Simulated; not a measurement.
# N on the F site in CaF₂: how the atoms around it move

N on the F site in CaF₂, a crystal with space group Fm3̄m: charge state −1, in a supercell of 81 atoms whose total spin moment was set to 1 μB. The atoms were relaxed with PBEsol.

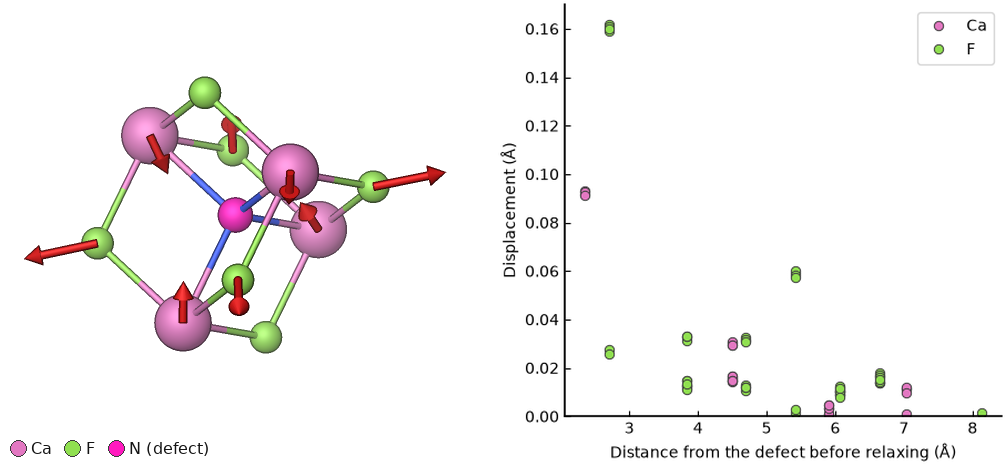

Left: the surroundings of the defect before relaxing, with arrows 9 times as long as the displacements. Right: how far each other atom moves.

The nearest neighbours of the N atom are four Ca. Their distance from it shrinks from 2.35 to 2.27 Å on average. The largest displacement of another atom is 0.16 Å; beyond 5.7 Å, half the shortest distance between a defect and its periodic image, no atom moves by more than 0.02 Å.

Cost of the run (relaxation of atoms, PBEsol, spin-polarised, Ca27NF53, 81 atoms, charge -1, k-mesh 1×1×1, cutoff 420 eV): 6.9 min of wall time on 4 threads of Arm Neoverse V1, shared host.
